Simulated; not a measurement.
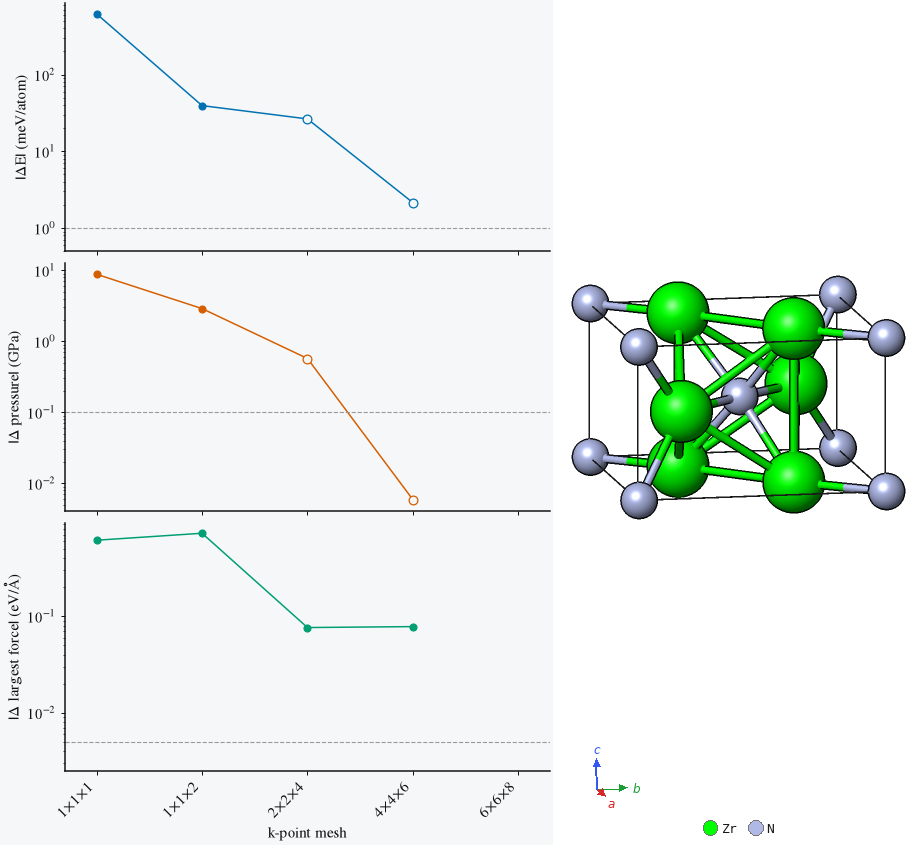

Beside the plot: the structure.

One cell, run at 5 values of the k-point mesh.
The run: Zr2N (P1, 6 atoms in the cell), by the program, DFT PBEsol, scalar-relativistic, plane waves, PAW; cutoff 420 eV, Gaussian smearing of 0.1 eV.
ΔE is the free energy less its value at the densest setting, 6×6×8.
Dashed lines or grey bands mark the tolerance: 1 meV/atom, 0.1 GPa and 0.005 eV/Å.
On logarithmic panels, open markers lie below the reference value and filled ones above.
The atoms sit off their equilibrium sites.

Question: From which setting is the free energy converged to 1 meV/atom?

Answer: The free energy at the last setting but one, 4×4×6, is still more than 1 meV/atom from the densest setting's value, so the scan doesn't show it converged. It is off by 620 meV/atom at 1×1×1, 26 meV/atom at 2×2×4 and 2.1 meV/atom at 4×4×6 (on both sides of it). The system is metallic at this level, and the Fermi surface makes the k-point sum converge slowly and unevenly.

Question: And the pressure, to 0.1 GPa?

Answer: The pressure is within 0.1 GPa of the densest setting's value from 4×4×6 on. That rests on a single mesh and may be a chance crossing. It is off by 8.8 GPa at 1×1×1, 2.9 GPa at 1×1×2 and 0.57 GPa at 2×2×4 (on both sides of it).

Question: And the largest force, to 0.005 eV/Å?

Answer: The largest force at the last setting but one, 4×4×6, is still more than 0.005 eV/Å from the densest setting's value, so the scan doesn't show it converged. It is off by 0.61 eV/Å at 1×1×1, 0.72 eV/Å at 1×1×2, 0.076 eV/Å at 2×2×4 and 0.078 eV/Å at 4×4×6 (always above it).

Timing: 5 timed runs behind this (PBEsol single point; inputs of 6 atoms) took 2.8 to 87 s of wall time each (median 8.2 s), on one thread of Intel Xeon at 2.5 GHz (Skylake/Cascade Lake). Launch command: `dft run input.yaml --threads 1 --pin off --max-ram 2560MiB --backend cpu --events-out ev --progress --plain --runs-dir out`. The hosts were shared with other jobs. The program was a development build.
